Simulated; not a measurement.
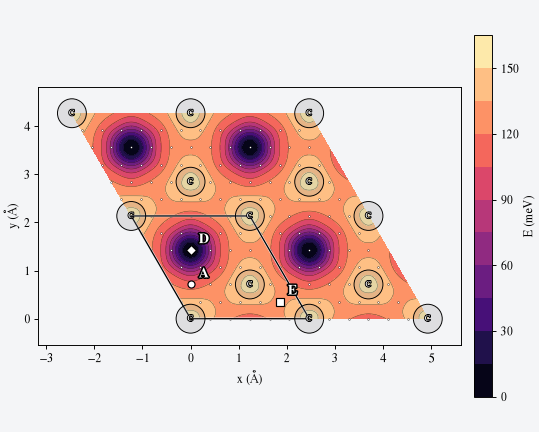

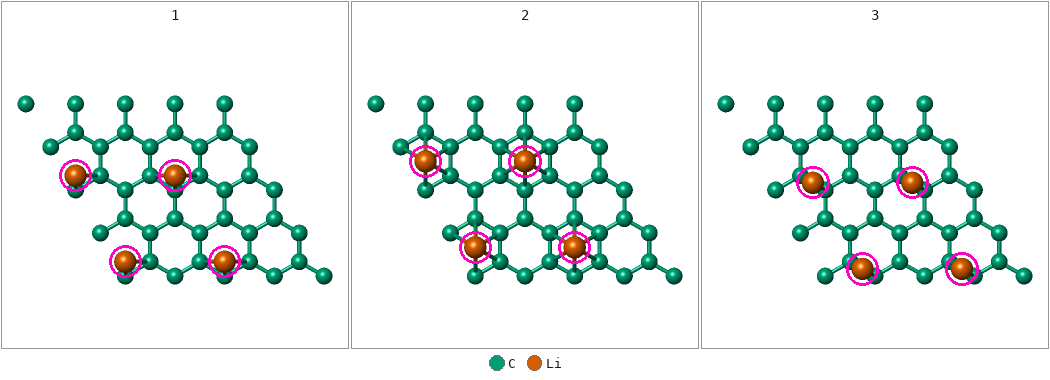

Li on a two-dimensional sheet of C (8 atoms of substrate and one adsorbate in a 2 × 2 cell). 
- Li is moved over the surface cell; relaxed at each place: the height of the adsorbate's atoms; substrate rigid; the origin of the map has the adsorbate above C1.
- Places are given modulo a cell vector. The map is drawn in real space over the plane of the surface.
- Grid: 6 × 6 points; 7 points were computed and 29 follow by symmetry.
- Places are given in fractions of the 1 × 1 surface cell.
- Energies: meV, counted from the lowest grid point.
- These are results of DFT PBE+D3(BJ), scalar-relativistic, plane waves, PAW, not measurements. Settings: cutoff 420 eV, k-mesh 6×6×1, gaussian smearing 0.1 eV, spin-polarised.

Drawn: filled contours, dots at the grid points, labelled circles for the atoms of the top layer, the outline of one cell of the 2 × 2 shown, lettered points. Between grid points the surface is interpolated. The numbered pictures are the structures at these points, in random order. Rings mark the moved atoms.

**Which structure belongs to which point?**

A is structure 1: (1/6, 2/6) of the cell vectors [nearest 1 C at 2.17 Å], 111 meV; D is structure 2: a sixfold hollow, (2/6, 4/6) of the cell vectors, 0 meV; E is structure 3: a bridge site between two C atoms, (5/6, 1/6) of the cell vectors, 132 meV.

PAW datasets: the set soft_1.

The run behind this (9 atoms in its input) took 13 min of wall time on one thread of Arm Neoverse V2. Launch command: `dft run input.yaml --threads 1 --pin off --max-ram 3072MiB --backend cpu --events-out ev --progress --plain --runs-dir out`. The host was shared, and the program was a development build.
